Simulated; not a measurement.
# Relaxation around W on the Si site in SiC

W on the Si site in SiC, a crystal with space group P6₃mc: charge state +1, in a supercell of 108 atoms whose total spin moment was set to 1 μB. The atoms were relaxed with r²SCAN.

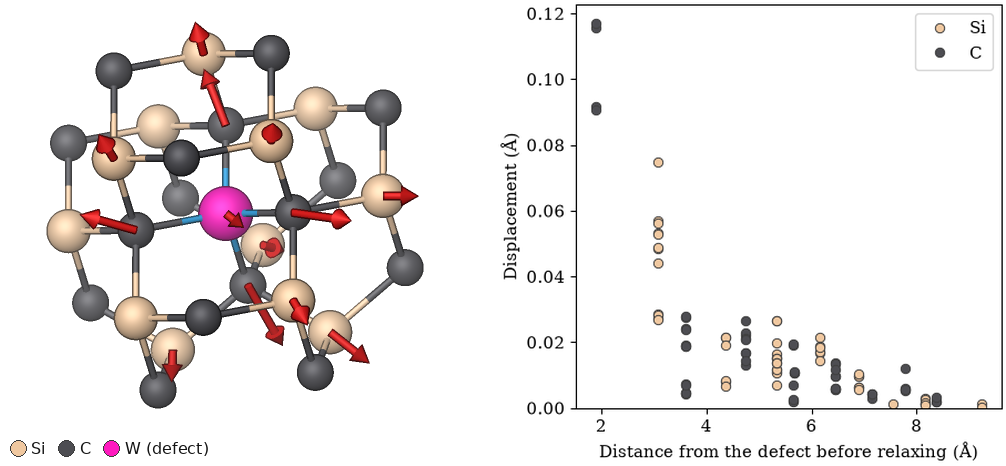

Left: the surroundings of the defect before relaxing, with arrows 13 times as long as the displacements. Right: how far each other atom moves.

The nearest neighbours of the W atom are four C. Their distance from it grows from 1.89 to 1.99 Å on average. The largest displacement of another atom is 0.12 Å; beyond 4.6 Å, half the shortest distance between a defect and its periodic image, no atom moves by more than 0.03 Å.

The run (relaxation of atoms, r2SCAN, spin-polarised, Si53WC54, 108 atoms, charge +1, k-mesh 1×1×1, cutoff 500 eV) took 9.6 min on 4 threads of Arm Neoverse V1, shared host.
